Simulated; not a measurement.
# AlH₄ (doublet): the correlation ladder at scale of all distances = 1.000, 6-31G

Aim: climb from Hartree-Fock through coupled cluster and multireference methods for AlH₄ (doublet) at one geometry and basis, and see what each rung misses.

Program: an electronic-structure code, Gaussian basis. Level of theory: 6-31G, core rule «outside noble gas», up to 5 orbitals frozen. These are calculated values, not measurements.

To be run: UHF; CCSD(T) on ROHF; CCSD(T) on UHF; BCCD(T) on ROHF; CISD; CCSDT(Q) on ROHF; CCSDT(Q) on UHF; CISDTQ; CCSDTQ on ROHF; CCSDTQ on UHF; CASSCF and MRCISD+Q, 3 electrons in 3 orbitals; CASSCF and NEVPT2, 3 electrons in 3 orbitals; Full CI.

20 further runs of the same task are left out: 5 for a known fault of the program, 10 that didn't finish, 5 set aside as unsound or not needed.

**1. The system**

The geometry derives from a PBE0/def2-TZVP stationary point (not a proven minimum). All distances are scaled together.

5 atoms, charge 0, spin multiplicity 2.

Atoms are counted from 1 here; the program's logs count them from 0.

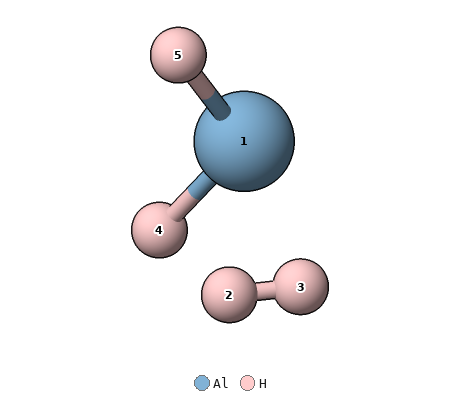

The geometry (aluminium light blue, hydrogen pink); atoms are numbered from 1 in the order of the file.

As a file:

```xyz
5

Al   -0.0599    0.0001   -0.1328
H     0.4487    0.0018    1.9858
H    -0.3171   -0.0089    1.9564
H     0.7333    1.3833   -0.1888
H     0.7376   -1.3801   -0.1993
```

In the tables R marks a restricted open-shell determinant and U an unrestricted one; 'pair' is the active space of 3 electrons in 3 orbitals; energies count from the table's Hartree-Fock row.

**2. UHF**

in.yaml reads:

```yaml
crystal:
  periodic: [false, false, false]
  atoms:
    - {symbol: Al, position_ang: [-0.059867, 0.000147, -0.132768]}
    - {symbol: H, position_ang: [0.448722, 0.001802, 1.985772]}
    - {symbol: H, position_ang: [-0.317066, -0.008906, 1.956389]}
    - {symbol: H, position_ang: [0.733301, 1.383310, -0.188797]}
    - {symbol: H, position_ang: [0.737612, -1.380129, -0.199290]}
basis:
  gaussian: {orbitals: 6-31G}
magnetization: {spin_polarized: true, initial_magnetization: 1}
hamiltonian: {xc: hf}
output: {orbitals: {seedname: orbitals}}
```

Command:

```console
$ dft run in.yaml --threads 1 --pin off --events-out ev --progress --plain --max-ram 2393MiB
```

Output:

```text
Functional definition: HF
  name "HF"
  cite "Fock, Z. Phys. 61, 126 (1930) doi:10.1007/BF01340294"
  parent pbe
  exchange = exact_x
  correlation = 0
266 factors; integrals over basis functions are off by at most 1.1e-3 eV
mean field evaluation 1: about -6641.8184 eV, gradient 6.6e0 eV
mean field evaluation 2: about -6641.8206 eV, gradient 6.6e0 eV
mean field evaluation 4: about -6642.4801 eV, gradient 6.1e-1 eV
mean field evaluation 8: about -6642.4936 eV, gradient 5.3e-3 eV
mean field -6642.49357020 eV, -244.1071362609 hartree, gradient 1.6e-5 eV, S^2 0.751315; 0 other end points of the search recorded, 0 dependent functions left out
reference -6642.49357020 eV, -244.1071362609 hartree; 9, 8 occupied and 12, 13 virtual orbitals, 266 factors
Total energy: -6642.49357020 eV, -244.1071362609 hartree
```

Wall time 0.09 s (1 thread of Arm Neoverse V2, shared host).

From the report: ⟨S²⟩ of the determinant 0.751 (pure doublet: 0.75).

**3. CCSD(T) on ROHF**

in.yaml: that of step 2 with these lines changed.

```diff
@@ -10,4 +10,4 @@
   gaussian: {orbitals: 6-31G}
-magnetization: {spin_polarized: true, initial_magnetization: 1}
-hamiltonian: {xc: hf}
-output: {orbitals: {seedname: orbitals}}
+magnetization: {spin_polarized: false, initial_magnetization: 1}
+correlation: {method: ccsd_t, electrons: outside_noble_gas}
+output: {forces: true}
```

Same command.

Output, shortened:

```text
Functional definition: HF
  name "HF"
  cite "Fock, Z. Phys. 61, 126 (1930) doi:10.1007/BF01340294"
  parent pbe
[...]
266 factors; integrals over basis functions are off by at most 1.1e-3 eV
[...]
mean field -6642.48366932 eV, -244.1067724105 hartree, gradient 6.6e-6 eV, S^2 0.750000; 1 other end points of the search recorded, 0 dependent functions left out
determinant -6642.48366932 eV, -244.1067724105 hartree, with singles and doubles -6644.41153253 eV, -244.1776200765 hartree
determinant -6639.24616752 eV, -243.9877964135 hartree, with singles and doubles -6641.45903333 eV, -244.0691177323 hartree
5 core orbitals not correlated: weight in the atoms' cores, before any rotation towards them, 1.000 or more for the frozen orbitals, at most 0.000 for the correlated occupied ones
reference -6642.48366932 eV, -244.1067724105 hartree; 4, 3 occupied and 12, 13 virtual orbitals, 266 factors
second order -1.33739299 eV of doubles, -0.00652190 eV of singles
cycle   1  -1.92788125 eV  change   -1.8e-5 eV  update   1.7e-4
[...]
cycle   7  -1.92790128 eV  change    9.8e-7 eV  update   7.6e-7
perturbative correction -0.01772108 eV, -0.0006512376 hartree
[...]
Total energy: -6644.42929168 eV, -244.1782727133 hartree
Atom 0 at    -0.059867     0.000147    -0.132768 Å, force    -0.478499     0.000625    -0.588889 eV/Å
Atom 1 at     0.448722     0.001802     1.985772 Å, force    -0.342403    -0.006348     0.286532 eV/Å
Atom 2 at    -0.317066    -0.008906     1.956389 Å, force     0.382767     0.004377     0.321877 eV/Å
Atom 3 at     0.733301     1.383310    -0.188797 Å, force     0.218478     0.405377    -0.008918 eV/Å
Atom 4 at     0.737612    -1.380129    -0.199290 Å, force     0.219657    -0.404031    -0.010603 eV/Å
Dipole moment:    -0.105035    -0.000646     0.209547 e Å
```

It took 0.42 s on 1 thread of Arm Neoverse V2, shared host.

From the report: correlation -1.9456 eV; T1 0.013; largest double amplitude 0.04.

**4. CCSD(T) on UHF**

in.yaml: that of step 3 with these lines changed.

```diff
@@ -10,3 +10,3 @@
   gaussian: {orbitals: 6-31G}
-magnetization: {spin_polarized: false, initial_magnetization: 1}
+magnetization: {spin_polarized: true, initial_magnetization: 1}
 correlation: {method: ccsd_t, electrons: outside_noble_gas}
```

The command is unchanged.

Output, shortened:

```text
Functional definition: HF
  name "HF"
  cite "Fock, Z. Phys. 61, 126 (1930) doi:10.1007/BF01340294"
  parent pbe
[...]
266 factors; integrals over basis functions are off by at most 1.1e-3 eV
[...]
mean field -6642.49357020 eV, -244.1071362609 hartree, gradient 1.4e-6 eV, S^2 0.751315; 1 other end points of the search recorded, 0 dependent functions left out
determinant -6642.49357020 eV, -244.1071362609 hartree, with singles and doubles -6644.41167247 eV, -244.1776252194 hartree
determinant -6639.33136533 eV, -243.9909273755 hartree, with singles and doubles -6641.45684674 eV, -244.0690373767 hartree
5 core orbitals not correlated: weight in the atoms' cores, before any rotation towards them, 1.000 or more for the frozen orbitals, at most 0.000 for the correlated occupied ones
reference -6642.49357020 eV, -244.1071362609 hartree; 4, 3 occupied and 12, 13 virtual orbitals, 266 factors
second order -1.33673018 eV of doubles, -0.00000000 eV of singles
cycle   1  -1.91812257 eV  change   -2.0e-5 eV  update   1.6e-4
[...]
cycle   6  -1.91814643 eV  change   -2.6e-6 eV  update   2.2e-6
perturbative correction -0.01766642 eV, -0.0006492291 hartree
[...]
Total energy: -6644.42938305 eV, -244.1782760710 hartree
Atom 0 at    -0.059867     0.000147    -0.132768 Å, force    -0.478554     0.000625    -0.588938 eV/Å
Atom 1 at     0.448722     0.001802     1.985772 Å, force    -0.342437    -0.006348     0.286515 eV/Å
Atom 2 at    -0.317066    -0.008906     1.956389 Å, force     0.382810     0.004377     0.321904 eV/Å
Atom 3 at     0.733301     1.383310    -0.188797 Å, force     0.218501     0.405389    -0.008898 eV/Å
Atom 4 at     0.737612    -1.380129    -0.199290 Å, force     0.219680    -0.404043    -0.010583 eV/Å
Dipole moment:    -0.105077    -0.000646     0.209550 e Å
```

Wall time 0.42 s (1 thread of Arm Neoverse V2, shared host).

From the report: ⟨S²⟩ of the determinant 0.751 (pure doublet: 0.75); correlation -1.9358 eV; T1 0.011; largest double amplitude 0.04.

**5. BCCD(T) on ROHF**

in.yaml: that of step 4 with these lines changed.

```diff
@@ -10,4 +10,3 @@
   gaussian: {orbitals: 6-31G}
-magnetization: {spin_polarized: true, initial_magnetization: 1}
-correlation: {method: ccsd_t, electrons: outside_noble_gas}
-output: {forces: true}
+magnetization: {spin_polarized: false, initial_magnetization: 1}
+correlation: {method: bccd_t, electrons: outside_noble_gas}
```

Same command.

Output, shortened:

```text
Functional definition: HF
  name "HF"
  cite "Fock, Z. Phys. 61, 126 (1930) doi:10.1007/BF01340294"
  parent pbe
[...]
266 factors; integrals over basis functions are off by at most 1.1e-3 eV
[...]
mean field -6642.48366932 eV, -244.1067724105 hartree, gradient 6.6e-6 eV, S^2 0.750000; 1 other end points of the search recorded, 0 dependent functions left out
determinant -6642.48366932 eV, -244.1067724105 hartree, with singles and doubles -6644.41153253 eV, -244.1776200765 hartree
determinant -6639.24616752 eV, -243.9877964135 hartree, with singles and doubles -6641.45903333 eV, -244.0691177323 hartree
5 core orbitals not correlated: weight in the atoms' cores, before any rotation towards them, 1.000 or more for the frozen orbitals, at most 0.000 for the correlated occupied ones
reference -6642.48366932 eV, -244.1067724105 hartree; 4, 3 occupied and 12, 13 virtual orbitals, 266 factors
second order -1.33739299 eV of doubles, -0.00652190 eV of singles
cycle   1  -1.92802826 eV  change   -1.7e-4 eV  update   1.9e-3
[...]
cycle   7  -1.92748794 eV  change   -2.4e-6 eV  update   5.1e-6
perturbative correction -0.01820985 eV, -0.0006691997 hartree
Total energy: -6644.42936711 eV, -244.1782754855 hartree
```

Wall time 0.27 s (1 thread of Arm Neoverse V2, shared host).

From the report: correlation -1.9457 eV; largest double amplitude 0.04.

**6. CISD**

in.yaml: that of step 5 with these lines changed.

```diff
@@ -11,2 +11,2 @@
 magnetization: {spin_polarized: false, initial_magnetization: 1}
-correlation: {method: bccd_t, electrons: outside_noble_gas}
+correlation: {active_space: {ras: {orbitals: [3, 1, 12], electrons: 7, max_holes: 2, max_particles: 2}, fixed_orbitals: true}}
```

Launched as before.

Output:

```text
Functional definition: HF
  name "HF"
  cite "Fock, Z. Phys. 61, 126 (1930) doi:10.1007/BF01340294"
  parent pbe
  exchange = exact_x
  correlation = 0
266 factors; integrals over basis functions are off by at most 1.1e-3 eV
mean field evaluation 1: about -6641.8289 eV, gradient 8.6e0 eV
mean field evaluation 2: about -6641.8309 eV, gradient 8.6e0 eV
mean field evaluation 4: about -6642.4827 eV, gradient 2.6e-1 eV
mean field evaluation 8: about -6642.4837 eV, gradient 1.2e-3 eV
mean field -6642.48366932 eV, -244.1067724105 hartree, gradient 6.6e-6 eV, S^2 0.750000; 0 other end points of the search recorded, 0 dependent functions left out
reference -6642.48366932 eV, -244.1067724105 hartree; 9, 8 occupied and 12, 13 virtual orbitals, 266 factors
state -6644.35235898 eV, -244.1754454888 hartree
Total energy: -6644.35235898 eV, -244.1754454888 hartree
```

It took 0.21 s on 1 thread of Arm Neoverse V2, shared host.

From the report: 3,616 determinants.

**7. CCSDT(Q) on ROHF**

in.yaml: that of step 6 with these lines changed.

```diff
@@ -11,2 +11,2 @@
 magnetization: {spin_polarized: false, initial_magnetization: 1}
-correlation: {active_space: {ras: {orbitals: [3, 1, 12], electrons: 7, max_holes: 2, max_particles: 2}, fixed_orbitals: true}}
+correlation: {method: ccsdt_q, electrons: outside_noble_gas}
```

Launched as before.

Output, shortened:

```text
Functional definition: HF
  name "HF"
  cite "Fock, Z. Phys. 61, 126 (1930) doi:10.1007/BF01340294"
  parent pbe
[...]
465 factors; integrals over basis functions are off by at most 8.5e-8 eV
[...]
mean field -6642.48376334 eV, -244.1067758657 hartree, gradient 6.9e-6 eV, S^2 0.750000; 1 other end points of the search recorded, 0 dependent functions left out
determinant -6642.48376334 eV, -244.1067758657 hartree, with singles and doubles -6644.41164118 eV, -244.1776240695 hartree
determinant -6639.24626574 eV, -243.9878000233 hartree, with singles and doubles -6641.45914258 eV, -244.0691217472 hartree
5 core orbitals not correlated: weight in the atoms' cores, before any rotation towards them, 1.000 or more for the frozen orbitals, at most 0.000 for the correlated occupied ones
reference -6642.48376334 eV, -244.1067758657 hartree; 4, 3 occupied and 12, 13 virtual orbitals, 465 factors
second order -1.33743793 eV of doubles, -0.00652184 eV of singles
cycle   1  -1.72410234 eV  change   -3.8e-1 eV  update   5.4e-2
[...]
cycle  14  -1.95435752 eV  change    1.3e-7 eV  update   1.7e-7
perturbative correction -0.00031514 eV, -0.0000115812 hartree
Total energy: -6644.43843601 eV, -244.1786087612 hartree
```

Run time: 0.72 s. Hardware: 1 thread of Arm Neoverse V2, shared host.

From the report: correlation -1.9547 eV; T1 0.014; largest double amplitude 0.04.

**8. CCSDT(Q) on UHF**

in.yaml: that of step 7 with these lines changed.

```diff
@@ -10,3 +10,3 @@
   gaussian: {orbitals: 6-31G}
-magnetization: {spin_polarized: false, initial_magnetization: 1}
+magnetization: {spin_polarized: true, initial_magnetization: 1}
 correlation: {method: ccsdt_q, electrons: outside_noble_gas}
```

Launched as before.

Output, shortened:

```text
Functional definition: HF
  name "HF"
  cite "Fock, Z. Phys. 61, 126 (1930) doi:10.1007/BF01340294"
  parent pbe
[...]
465 factors; integrals over basis functions are off by at most 8.5e-8 eV
[...]
mean field -6642.49366416 eV, -244.1071397141 hartree, gradient 1.5e-6 eV, S^2 0.751315; 1 other end points of the search recorded, 0 dependent functions left out
determinant -6642.49366416 eV, -244.1071397141 hartree, with singles and doubles -6644.41178071 eV, -244.1776291970 hartree
determinant -6639.33146675 eV, -243.9909311026 hartree, with singles and doubles -6641.45695366 eV, -244.0690413058 hartree
5 core orbitals not correlated: weight in the atoms' cores, before any rotation towards them, 1.000 or more for the frozen orbitals, at most 0.000 for the correlated occupied ones
reference -6642.49366416 eV, -244.1071397141 hartree; 4, 3 occupied and 12, 13 virtual orbitals, 465 factors
second order -1.33677511 eV of doubles, -0.00000000 eV of singles
cycle   1  -1.71470897 eV  change   -3.8e-1 eV  update   5.4e-2
[...]
cycle  12  -1.94457564 eV  change   -6.1e-7 eV  update   8.3e-7
perturbative correction -0.00031742 eV, -0.0000116649 hartree
Total energy: -6644.43855723 eV, -244.1786132158 hartree
```

Wall time 0.66 s (1 thread of Arm Neoverse V2, shared host).

From the report: ⟨S²⟩ of the determinant 0.751 (pure doublet: 0.75); correlation -1.9449 eV; T1 0.012; largest double amplitude 0.04.

**9. CISDTQ**

in.yaml: that of step 8 with these lines changed.

```diff
@@ -10,3 +10,3 @@
   gaussian: {orbitals: 6-31G}
-magnetization: {spin_polarized: true, initial_magnetization: 1}
-correlation: {method: ccsdt_q, electrons: outside_noble_gas}
+magnetization: {spin_polarized: false, initial_magnetization: 1}
+correlation: {active_space: {ras: {orbitals: [3, 1, 12], electrons: 7, max_holes: 4, max_particles: 4}, fixed_orbitals: true}}
```

Same command.

Output:

```text
Functional definition: HF
  name "HF"
  cite "Fock, Z. Phys. 61, 126 (1930) doi:10.1007/BF01340294"
  parent pbe
  exchange = exact_x
  correlation = 0
266 factors; integrals over basis functions are off by at most 1.1e-3 eV
mean field evaluation 1: about -6641.8289 eV, gradient 8.6e0 eV
mean field evaluation 2: about -6641.8309 eV, gradient 8.6e0 eV
mean field evaluation 4: about -6642.4827 eV, gradient 2.6e-1 eV
mean field evaluation 8: about -6642.4837 eV, gradient 1.2e-3 eV
mean field -6642.48366932 eV, -244.1067724105 hartree, gradient 6.6e-6 eV, S^2 0.750000; 0 other end points of the search recorded, 0 dependent functions left out
reference -6642.48366932 eV, -244.1067724105 hartree; 9, 8 occupied and 12, 13 virtual orbitals, 266 factors
state -6644.43703885 eV, -244.1785574165 hartree
Total energy: -6644.43703885 eV, -244.1785574165 hartree
```

Run time: 1.1 s. Hardware: 1 thread of Arm Neoverse V2, shared host.

From the report: 209,952 determinants.

**10. CCSDTQ on ROHF**

in.yaml: that of step 9 with these lines changed.

```diff
@@ -11,2 +11,2 @@
 magnetization: {spin_polarized: false, initial_magnetization: 1}
-correlation: {active_space: {ras: {orbitals: [3, 1, 12], electrons: 7, max_holes: 4, max_particles: 4}, fixed_orbitals: true}}
+correlation: {method: ccsdtq, electrons: outside_noble_gas}
```

Launched as before.

Output, shortened:

```text
Functional definition: HF
  name "HF"
  cite "Fock, Z. Phys. 61, 126 (1930) doi:10.1007/BF01340294"
  parent pbe
[...]
465 factors; integrals over basis functions are off by at most 8.5e-8 eV
[...]
mean field -6642.48376334 eV, -244.1067758657 hartree, gradient 6.9e-6 eV, S^2 0.750000; 1 other end points of the search recorded, 0 dependent functions left out
determinant -6642.48376334 eV, -244.1067758657 hartree, with singles and doubles -6644.41164118 eV, -244.1776240695 hartree
determinant -6639.24626574 eV, -243.9878000233 hartree, with singles and doubles -6641.45914258 eV, -244.0691217472 hartree
5 core orbitals not correlated: weight in the atoms' cores, before any rotation towards them, 1.000 or more for the frozen orbitals, at most 0.000 for the correlated occupied ones
reference -6642.48376334 eV, -244.1067758657 hartree; 4, 3 occupied and 12, 13 virtual orbitals, 465 factors
second order -1.33743793 eV of doubles, -0.00652184 eV of singles
cycle   1  -1.72410234 eV  change   -3.8e-1 eV  update   5.4e-2
[...]
cycle  14  -1.95479771 eV  change    2.0e-7 eV  update   2.2e-7
Total energy: -6644.43856105 eV, -244.1786133564 hartree
```

Run time: 7 s. Hardware: 1 thread of Arm Neoverse V2, shared host.

From the report: correlation -1.9548 eV; T1 0.014; largest double amplitude 0.04.

**11. CCSDTQ on UHF**

in.yaml: that of step 10 with these lines changed.

```diff
@@ -10,3 +10,3 @@
   gaussian: {orbitals: 6-31G}
-magnetization: {spin_polarized: false, initial_magnetization: 1}
+magnetization: {spin_polarized: true, initial_magnetization: 1}
 correlation: {method: ccsdtq, electrons: outside_noble_gas}
```

Launched as before.

Output, shortened:

```text
Functional definition: HF
  name "HF"
  cite "Fock, Z. Phys. 61, 126 (1930) doi:10.1007/BF01340294"
  parent pbe
[...]
465 factors; integrals over basis functions are off by at most 8.5e-8 eV
[...]
mean field -6642.49366416 eV, -244.1071397141 hartree, gradient 1.5e-6 eV, S^2 0.751315; 1 other end points of the search recorded, 0 dependent functions left out
determinant -6642.49366416 eV, -244.1071397141 hartree, with singles and doubles -6644.41178071 eV, -244.1776291970 hartree
determinant -6639.33146675 eV, -243.9909311026 hartree, with singles and doubles -6641.45695366 eV, -244.0690413058 hartree
5 core orbitals not correlated: weight in the atoms' cores, before any rotation towards them, 1.000 or more for the frozen orbitals, at most 0.000 for the correlated occupied ones
reference -6642.49366416 eV, -244.1071397141 hartree; 4, 3 occupied and 12, 13 virtual orbitals, 465 factors
second order -1.33677511 eV of doubles, -0.00000000 eV of singles
cycle   1  -1.71470897 eV  change   -3.8e-1 eV  update   5.4e-2
[...]
cycle  12  -1.94501658 eV  change   -7.6e-7 eV  update   8.4e-7
Total energy: -6644.43868074 eV, -244.1786177551 hartree
```

Run time: 6 s. Hardware: 1 thread of Arm Neoverse V2, shared host.

From the report: ⟨S²⟩ of the determinant 0.751 (pure doublet: 0.75); correlation -1.9450 eV; T1 0.012; largest double amplitude 0.04.

**12. CASSCF and MRCISD+Q, 3 electrons in 3 orbitals**

in.yaml: that of step 11 with these lines changed.

```diff
@@ -10,3 +10,3 @@
   gaussian: {orbitals: 6-31G}
-magnetization: {spin_polarized: true, initial_magnetization: 1}
-correlation: {method: ccsdtq, electrons: outside_noble_gas}
+magnetization: {spin_polarized: false, initial_magnetization: 1}
+correlation: {method: fic_mrcisd_q, electrons: outside_noble_gas, active_space: {window: {electrons: 3, orbitals: 3}}}
```

Launched as before.

Output, shortened:

```text
Functional definition: HF
  name "HF"
  cite "Fock, Z. Phys. 61, 126 (1930) doi:10.1007/BF01340294"
  parent pbe
[...]
266 factors; integrals over basis functions are off by at most 1.1e-3 eV
[...]
mean field -6642.48366932 eV, -244.1067724105 hartree, gradient 6.6e-6 eV, S^2 0.750000; 0 other end points of the search recorded, 0 dependent functions left out
reference -6642.48366932 eV, -244.1067724105 hartree; 9, 8 occupied and 12, 13 virtual orbitals, 266 factors
state -6643.01482489 eV, -244.1262920177 hartree
contracted CI cycle   1: correlation 0.00000000 eV, 0.0000000000 hartree, residual 7.50e0 eV
contracted CI cycle   2: correlation -1.30308009 eV, -0.0478873102 hartree, residual 1.38e0 eV
contracted CI cycle   3: correlation -1.35884281 eV, -0.0499365521 hartree, residual 4.11e-1 eV
contracted CI cycle   4: correlation -1.36319450 eV, -0.0500964739 hartree, residual 1.20e-1 eV
[...]
contracted CI cycle   5: correlation -1.49572829 eV, -0.0549670009 hartree, residual 5.21e-2 eV
contracted CI cycle   6: correlation -1.49579632 eV, -0.0549695007 hartree, residual 2.00e-2 eV
contracted CI cycle   7: correlation -1.49580710 eV, -0.0549698969 hartree, residual 7.56e-3 eV
contracted CI cycle   8: correlation -1.49580856 eV, -0.0549699506 hartree, residual 2.55e-3 eV
contracted CI cycle   9: correlation -1.49580871 eV, -0.0549699561 hartree, residual 9.95e-4 eV
state -6642.88932257 eV, -244.1216798924 hartree; corrected -6644.44857237 eV, -244.1789812657 hartree
state -6642.88932257 eV, -244.1216798924 hartree; corrected -6644.44857237 eV, -244.1789812657 hartree
the orbitals are reached from a further start. From the first start the search ends at -6643.01482474 eV, -244.1262920122 hartree
WARN: the results are in doubt because another end's mean lies 0.126 eV lower, and its corrected mean 0.012 eV higher
Total energy: -6644.44857237 eV, -244.1789812657 hartree
In doubt: another end's mean lies 0.126 eV lower, and its corrected mean 0.012 eV higher
```

Run time: 0.33 s. Hardware: 1 thread of Arm Neoverse V2, shared host.

From the report: 9 determinants; active occupations 1.98, 1.00, 0.02. The program marks this result as in doubt; its last lines say why.

(Part 1 of 2 ends here.)
